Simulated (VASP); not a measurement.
# BiTeBr: infrared lines

BiTeBr in the trigonal space group P3m1; a = 4.262 Å and c = 6.560 Å. The modes were computed with PBEsol in VASP (8 × 8 × 6 k-points), at the computed lattice constants. Each line is drawn with a width of 4 cm⁻¹, chosen for the plot; the lines are those of transverse modes, and the longitudinal ones of polar modes lie higher.

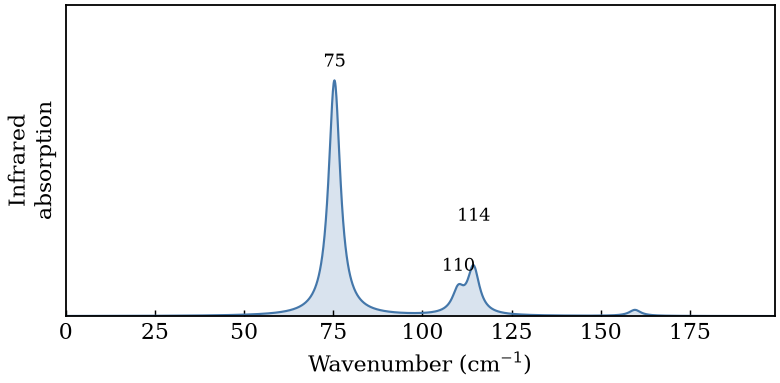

The primitive cell has three atoms, so there are 6 optical modes at the zone centre; they fall on four frequencies. In the infrared spectrum the mode at 75.3 cm⁻¹ stands out.

```
frequency (cm⁻¹)  modes  infrared (strongest = 100)
            75.3      2                         100
           110.1      1                         9.6
           114.3      2                          20
           159.6      1                         2.6
```

Its layers are held together partly by dispersion forces, which PBEsol leaves out, so spacings and soft modes between them are uncertain.

Cost of the run (VASP, DFPT phonons and dielectric response, PBEsol, BiTeBr, 3 atoms, k-mesh 8×8×6, cutoff 450 eV): 18 min of wall time on 4 MPI ranks of AMD EPYC 7R43 (Zen 3), shared host.
